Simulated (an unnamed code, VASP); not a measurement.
# Cross-check of SrO between VASP and the unnamed code

Wanted: the spread between two codes on one cell, functional and k mesh.

Main program and level: unnamed code; plane waves, with VASP 6.6.1 beside it; single point at PBE.

The database entry behind the starting cell differs from later determinations by our own check (about 0.5 % short), so it need not match the best structure at ambient conditions.

## (1) The structure

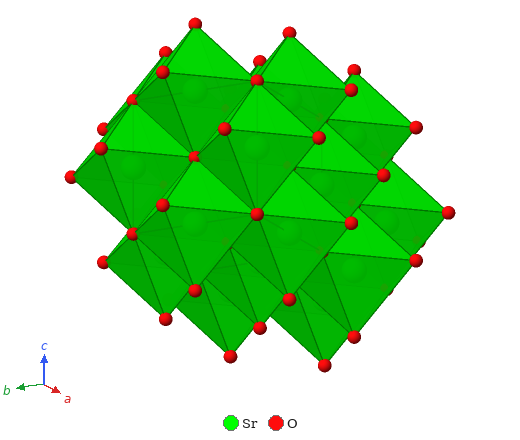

The cell as given, from a free direction (strontium green, oxygen red). 2×1×1 cells are drawn. This picture shows the conventional cell, with its axes. Some periodic images of atoms are drawn too.

As a file:

```
Sr O
1.0
     0.00000    2.56630    2.56630
     2.56630    0.00000    2.56630
     2.56630    2.56630    0.00000
Sr O
1 1
Direct
  0.50000 0.50000 0.50000
  0.00000 0.00000 0.00000
```

## (2) VASP: single point, PBE

With cell and atoms fixed, the geometry can't cause a difference; cores, projectors, grids and the points listed under the comparison can.

Lines of VASP's logs that name or quote its potential files are left out.

File INCAR:

```
SYSTEM = SrO
PREC = Accurate
ENCUT = 520
EDIFF = 1E-07
NELM = 100
ISMEAR = 0
SIGMA = 0.01
LREAL = .FALSE.
ALGO = Normal
GGA = PE
NBANDS = 14
LORBIT = 11
LWAVE = .FALSE.
LCHARG = .FALSE.
KPAR = 2
```

File POSCAR:

```
SrO
1.0
    0.0000000000      2.5663000000      2.5663000000
    2.5663000000      0.0000000000      2.5663000000
    2.5663000000      2.5663000000      0.0000000000
Sr O
1 1
Direct
    0.5000000000      0.5000000000      0.5000000000
    0.0000000000      0.0000000000      0.0000000000
```

File KPOINTS:

```
Automatic mesh
0
Gamma
6 6 6
0 0 0
```

PAW data sets: Sr_sv and O (PBE family, release 64).

The run is started by

```bash
mpirun -np 2 vasp_std
```

Numbers of over 12 decimals in the logs are rounded to 6 here.

The program printed:

```text
[banner, memory and clock lines left out]
running    2 mpi-ranks, on    1 nodes
 distrk:  each k-point on    1 cores,    2 groups
 distr:  one band on    1 cores,    1 groups

 POSCAR found type information on POSCAR SrO
 POSCAR found :  2 types and       2 ions
 LDA part: xc-table for (Slater+PW92), standard interpolation
 POSCAR, INCAR and KPOINTS ok, starting setup
 FFT: planning ... GRIDC
 FFT: planning ... GRID_SOFT
 FFT: planning ... GRID
 WAVECAR not read
 entering main loop
       N       E                     dE             d eps       ncg     rms          rms(c)
DAV:   1     0.646390334084E+02    0.64639E+02   -0.80634E+03   448   0.109E+03
DAV:   2    -0.105913298864E+02   -0.75230E+02   -0.69072E+02   634   0.223E+02
DAV:   3    -0.141794072669E+02   -0.35881E+01   -0.35714E+01   640   0.438E+01
DAV:   4    -0.142402223498E+02   -0.60815E-01   -0.60804E-01   544   0.449E+00
DAV:   5    -0.142412882957E+02   -0.10659E-02   -0.10659E-02   604   0.412E-01    0.166E+01
DAV:   6    -0.121749547513E+02    0.20663E+01   -0.72893E+00   460   0.209E+01    0.198E+01
DAV:   7    -0.120452947624E+02    0.12966E+00   -0.35472E-01   512   0.525E+00    0.114E+01
DAV:   8    -0.120344333844E+02    0.10861E-01   -0.11832E-01   532   0.357E+00    0.668E-01
DAV:   9    -0.120362969166E+02   -0.18635E-02   -0.61646E-03   634   0.528E-01    0.237E-01
DAV:  10    -0.120367437261E+02   -0.44681E-03   -0.44262E-04   484   0.212E-01    0.112E-01
DAV:  11    -0.120369006341E+02   -0.15691E-03   -0.15905E-04   484   0.975E-02    0.383E-02
DAV:  12    -0.120369172047E+02   -0.16571E-04   -0.30912E-05   478   0.429E-02    0.400E-02
DAV:  13    -0.120369178876E+02   -0.68288E-06   -0.22778E-06   514   0.134E-02    0.275E-03
DAV:  14    -0.120369176930E+02    0.19457E-06   -0.14792E-07   504   0.300E-03    0.194E-03
DAV:  15    -0.120369176587E+02    0.34294E-07   -0.19818E-08   278   0.114E-03
   1 F= -.12036918E+02 E0= -.12036918E+02  d E =-.531063E-13
```

From OUTCAR (step 2):

```text
ion  position               nearest neighbor table
   1  0.500  0.500  0.500-   2 2.57   2 2.57   2 2.57   2 2.57   2 2.57   2 2.57
   2  0.000  0.000  0.000-   1 2.57   1 2.57   1 2.57   1 2.57   1 2.57   1 2.57

  LATTYP: Found a face centered cubic cell.
 ALAT       =     5.1326000000

 Subroutine GETGRP returns: Found 48 space group operations
 (whereof 48 operations were pure point group operations)

The static configuration has the point symmetry O_h .

 Found     16 irreducible k-points:

   k-points           NKPTS =     16   k-points in BZ     NKDIM =     16   number of bands    NBANDS=     14

   dimension x,y,z NGX =    28 NGY =   28 NGZ =   28
   dimension x,y,z NGXF=    56 NGYF=   56 NGZF=   56

   ENCUT  =  520.0 eV  38.22 Ry    6.18 a.u.   6.75  6.75  6.75*2*pi/ulx,y,z

   NELECT =      16.0000    total number of electrons

 k-points in reciprocal lattice and weights: Automatic mesh
   0.00000000  0.00000000  0.00000000       0.005
   0.16666667  0.00000000  0.00000000       0.037
   0.33333333  0.00000000  0.00000000       0.037
   0.50000000  0.00000000  0.00000000       0.019
   0.16666667  0.16666667  0.00000000       0.028
   0.33333333  0.16666667  0.00000000       0.111
   0.50000000  0.16666667  0.00000000       0.111
  -0.33333333  0.16666667  0.00000000       0.111
  -0.16666667  0.16666667  0.00000000       0.056
[...]
-0.33333333  0.33333333  0.16666667       0.111
  -0.33333333  0.50000000  0.16666667       0.056

 average (electrostatic) potential at core
       1 -36.4297       2 -70.7007

 E-fermi :   1.7358

 k-point     1 :       0.0000    0.0000    0.0000
  band No.  band energies     occupation
    ...
      4     -12.3126      2.00000
      5     -12.3126      2.00000
      6       1.6898      2.00000
      7       1.6898      2.00000
      8       1.6898      2.00000
      9       5.7122      0.00000
     10       7.9120      0.00000
     11       7.9120      0.00000
     12       7.9120      0.00000
     13      10.0921      0.00000
    ...

 k-point     2 :       0.1667    0.0000    0.0000
  band No.  band energies     occupation
    ...
      4     -12.3336      2.00000
      5     -11.8349      2.00000
      6       0.9656      2.00000
      7       1.3580      2.00000
      8       1.3580      2.00000
      9       6.8661      0.00000
     10       7.7141      0.00000
     11       8.4492      0.00000
     12       8.4492      0.00000
     13      10.7958      0.00000
    ...

 k-point     3 :       0.3333    0.0000    0.0000
  band No.  band energies     occupation
    ...
      4     -12.3749      2.00000
      5     -11.3118      2.00000
      6      -0.0675      2.00000
      7       0.7908      2.00000
      8       0.7908      2.00000
      9       7.9003      0.00000
     10       9.0164      0.00000
     11       9.7505      0.00000
     12       9.7505      0.00000
     13      12.3731      0.00000
    ...

  Total        0.8275135      0.8275135      0.8275135      0.0000000      0.0000000     -0.0000000
  in kB       39.2223324     39.2223324     39.2223324      0.0000000      0.0000000     -0.0000000
  external PRESSURE =      39.2223324 kB  Pullay stress =       0.0000000 kB

  energy-cutoff  :      520.00
  volume of cell :       33.80
      direct lattice vectors                 reciprocal lattice vectors
     0.000000000  2.566300000  2.566300000    -0.194833028  0.194833028  0.194833028
     2.566300000  0.000000000  2.566300000     0.194833028 -0.194833028  0.194833028
     2.566300000  2.566300000  0.000000000     0.194833028  0.194833028 -0.194833028

 POSITION                                       TOTAL-FORCE (eV/Angst)
 -----------------------------------------------------------------------------------
      2.56630      2.56630      2.56630         0.000000      0.000000     -0.000000
      0.00000      0.00000      0.00000        -0.000000     -0.000000      0.000000
 -----------------------------------------------------------------------------------
    total drift:                                0.000000      0.000000      0.000000

  FREE ENERGIE OF THE ION-ELECTRON SYSTEM (eV)
  ---------------------------------------------------
  free  energy   TOTEN  =       -12.0369176587 eV

  energy  without entropy=      -12.0369176587  energy(sigma->0) =      -12.03691766

 total charge
# of ion       s       p       d       tot
------------------------------------------
    1        2.017   5.816   0.261   8.094
    2        1.552   3.426   0.000   4.978
--------------------------------------------------
tot          3.570   9.242   0.261  13.072

[... 3 further parts left out ...]
```

The run ends at a pressure of 3.92 GPa.

## (3) the unnamed code: single point, PBE

The unnamed code runs on its default PAW (the set named soft_2) files.

The same cell, functional, mesh and smearing now go to the unnamed code, which takes its cutoff from its data sets.

File input.yaml:

```yaml
crystal:
  lattice:
    - [0.0, 2.5663, 2.5663]
    - [2.5663, 0.0, 2.5663]
    - [2.5663, 2.5663, 0.0]
  atoms:
    - { symbol: Sr, position: [0.5, 0.5, 0.5] }
    - { symbol: O, position: [0.0, 0.0, 0.0] }
hamiltonian:
  xc: pbe
  pseudopotentials: { kind: paw }
kpoints:
  mp_grid: { grid: [6, 6, 6] }
scf:
  occupations: { method: gaussian, width: 0.01 }
  n_extra_bands: 4
output:
  forces: true
  stress: true
  eigenvalues: true
  write_density: true
  write_potential: true
  elf: true
  volumetric_format: npy
```

The run is started by

```bash
dft run input.yaml --threads 2 --pin off --max-ram 4608MiB --backend cpu --events-out ev --progress --plain --runs-dir out
```

The program printed:

```text
scf.n_extra_bands = 4 over 8 filled bands (N_el = 16.0): the run solves 12 bands
Engine: dft, x86_64-unknown-linux-gnu
Pseudopotentials: kind: paw
Pseudopotential: Sr, paw, valence charge 10, recommended cutoff 420 eV (normal), Sr.paw
Pseudopotential: O, paw, valence charge 6, recommended cutoff 420 eV (normal), O.paw
Functional definition: PBE
  parameter kappa = 0.804
  parameter beta = 0.066725
  exchange = pbe_x(kappa = kappa, mu = beta*pi^2/3)
  correlation = pbe_c(beta = beta)
Crystal: 2 atoms, lattice volume = 33.803 Å³
Basis set: ecut = 420 eV, 645 PW (Γ), exchange–correlation on 50×50×50 points (8 copies of the dense FFT grid, shifted against one another)
Bands: 12, of which v1, the nominal top of the filled ones, is band 8 counted from 1 (7 counted from 0)
Symmetry: 48 space group operations
Space group: Fm-3m (ITA 225), of the structure as read, at distance tolerance 3.2e-5 Å
k-points: 16 of 216
Non-local potential: Sr, projectors of the file, l = 0: 3, l = 1: 2, l = 2: 2
Non-local potential: O, projectors of the file, l = 0: 2, l = 1: 2, l = 2: 1
PAW form: soft (Blöchl's): semilocal exchange-correlation on the pseudo side does not see the compensation charge
PAW one-centre angular grid: Sr, 110 points (default); XC on 64 Gauss nodes
PAW one-centre angular grid: O, 110 points (default); XC on 64 Gauss nodes
Initial density: superposition of atomic densities (neutral atoms: chi_scale 0, normalization atom), corrected by the library's trained network
Initial wavefunctions: pseudopotential atomic-orbital guess
Functional: x = pbe(κ = 0.804, μ = 0.219515), c = pbe(β = 0.066725)
SCF iter   1: F=—  HF=-4114.615289 eV  |F-HF|=—  |Δ(HF+E_count)|=         —  Δρ=3.62e-4  dr2=7.00e-6  ethr=1.77e-3  ⟨swp⟩=8.9  Hψ=1521  notcnv=0
preconditioner: auto → none  [insulator: Δε(μ)=3.301 eV  Ē_g=16.216 eV  σ=0.010 eV  W_gap=1.00  n_scr=8 (ndim 8)  ℏωp=23.9 eV  f_vac=0.000  D(μ)=0.00/eV (n_scr^D=0)  ε∞_Penn≈3.2]
SCF iter   2: F=—  HF=-4114.616054 eV  |F-HF|=—  |Δ(HF+E_count)|=   7.64e-4  Δρ=3.82e-4  dr2=5.04e-5  ethr=4.37e-8  ⟨swp⟩=4.1  Hψ=729  notcnv=0
SCF iter   3: F=—  HF=-4114.616083 eV  |F-HF|=—  |Δ(HF+E_count)|=   2.93e-5  Δρ=1.51e-4  dr2=5.02e-6  ethr=4.37e-8  ⟨swp⟩=2.8  Hψ=340  notcnv=0
SCF iter   4: F=—  HF=-4114.616105 eV  |F-HF|=—  |Δ(HF+E_count)|=   2.15e-5  Δρ=6.19e-5  dr2=1.13e-6  ethr=3.14e-8  ⟨swp⟩=2.9  Hψ=309  notcnv=0
SCF iter   5: F=—  HF=-4114.616105 eV  |F-HF|=—  |Δ(HF+E_count)|=   1.50e-7  Δρ=2.83e-5  dr2=2.80e-7  ethr=7.08e-9  ⟨swp⟩=1.3  Hψ=207  notcnv=0
SCF iter   6: F=-4114.616105 eV  HF=-4114.616105 eV  |F-HF|=4.85e-8  |Δ(HF+E_count)|=   2.92e-8  Δρ=1.19e-5  dr2=5.50e-8  ethr=6.25e-10  ⟨swp⟩=7.8  Hψ=1177  notcnv=0
SCF 1 converged in 6 iterations: F = -4114.616105 eV  dr2 = 5.50e-8
  greatest PAW one-centre occupation: 0.987 electrons in one spin orbital (limit 2), on the Sr atom at site 0 (counted from 0), in its partial waves of l = 0
SCF converged after 6 iterations
Free energy (F): -4114.616105 eV
Harris-Foulkes:  -4114.616105 eV  (|F-HF|=4.85e-8)
Internal energy: -4114.616105 eV  (E = F + TS)
E sigma→0 (E₀):  -4114.616105 eV
Fermi energy:    9.652868 eV
--- Per-component energies (eV) ---
  E_band       = -56.764009
  E_kinetic    = 423.489610
  E_local      = -861.442155  (includes V_loc(G=0)·N_el)
  E_nonlocal   = 250.220602
  E_hartree    = 233.148753
  E_xc         = -249.541047
  E_vxc        = -259.392587  (∫ρ·V_xc dr)
  E_paw        = -2852.377063  (= ΣΔE_a)
  E_vpaw       = -75.936132  (= ΣTr[D̂ρ^β])
  E_aug_tail   = 0.002416  (compensation charges beyond the density's cutoff)
  E_ewald      = -1058.117221
  E_smearing   = -0.000000  (= −TS)
  E_closure    = -0.000000  (closes the sum)
  Σ components = -4114.616105   (vs F -4114.616105, Δ=0.00e0)
--- Forces (eV/Å), atoms counted from 1 ---
  atom   1  Sr     0.00000000    -0.00000000     0.00000000
  atom   2  O     -0.00000000     0.00000000     0.00000000
  max |Σ_I F_I| component: 1.68e-29 eV/Å
--- Stress (GPa, compression-positive) ---
        3.324745       0.000000       0.000000
        0.000000       3.324745       0.000000
        0.000000       0.000000       3.324745
  P = ⅓ Tr σ = 3.3247 GPa (33.247 kbar)
--- Band table (eV; the first three rows and the last of 16) ---
  k-point 0: bands = [... 4 lower, -5.9221, 7.9976, 7.9976, 7.9976, 12.0454, 14.2710, 14.2710, 14.2710]
  k-point 1: bands = [... 4 lower, -5.4598, 7.2822, 7.6747, 7.6747, 13.1975, 14.0550, 14.8022, 14.8022]
  k-point 2: bands = [... 4 lower, -4.9454, 6.2628, 7.1208, 7.1208, 14.2350, 15.3313, 16.0985, 16.0985]
  k-point 15: bands = [... 4 lower, -5.5394, 7.1256, 7.5707, 7.6835, 12.6846, 15.6217, 16.5438, 19.0960]
```

The job ended after 0.59 s (2 threads of Intel Xeon Platinum 8259CL at 2.50GHz (Skylake/Cascade Lake), shared host; peak memory 0.33 GiB).

The run ends at a pressure of 3.32 GPa.

## (4) Differences

Known differences besides the PAW data sets themselves: the cutoff is 420 eV in the unnamed code and 520 eV in VASP; VASP leaves aspherical gradient terms in its spheres out (LASPH is not set), the unnamed code keeps them. Total energies have different zeros and are not compared.

Both answers:

```csv
quantity,unnamed code,VASP,difference
pressure (GPa),3.32,3.92,-0.60
gap on the k mesh (eV),3.311,3.261,+0.049
```

The unnamed code's pressure holds a Pulay correction of 0.37 GPa; VASP's holds none.

## (5) Outcome

```yaml
difference_in_gap_on_the_k_mesh_single_point_pbe: 0.049 eV
difference_in_pressure_single_point_pbe: -0.60 GPa
```

The difference in gap on the k mesh is 0.049 eV (single point, PBE), within the 0.08 eV picked in this series as the mark of a large difference. Differences of this kind measure data sets and numerical settings, not the functional's error against experiment.

[Lines on the potential files, build, host, timing and source positions are cut from VASP's logs without a mark.]

[Logs are printed without paths, hosts, clocks, repeated set-up lines and the standing remarks that a program may print on its own settings, such as how far it seeks lower states.]

[Hosts, paths, dates, database ids (printed as entryN), source tags and the programs' standing remarks are cut or masked in the printed files.]
